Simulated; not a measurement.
# Atoms in Si₃N₄

Si₃N₄ in the hexagonal space group P6₃/m; a = 7.619 Å and c = 2.911 Å. Cell and atoms were relaxed with PBE with D3(BJ) dispersion.

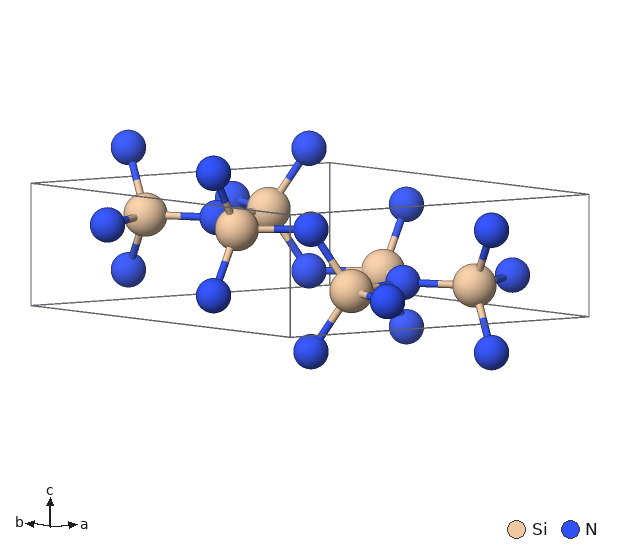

Thin lines mark the conventional cell. Atoms beyond the cell are drawn where they complete the neighbours of those inside.

**By how many N atoms is Si surrounded, and in which shape?** Four N, at the corners of a tetrahedron, 1.73–1.74 Å away.

**And seen from N: to which atoms is it bound?** To three Si.

**Which formula do these two numbers give?** Each Si has 4 bonds to N and each N has 3 to Si, so there are 4/3 N for each Si: Si₃N₄.

The run (cell relaxation, PBE+D3(BJ), Si3N4, 14 atoms, k-mesh 3×3×8, cutoff 420 eV) took 20 s on 4 threads of Intel Xeon at 2.50GHz (Skylake/Cascade Lake), shared host.
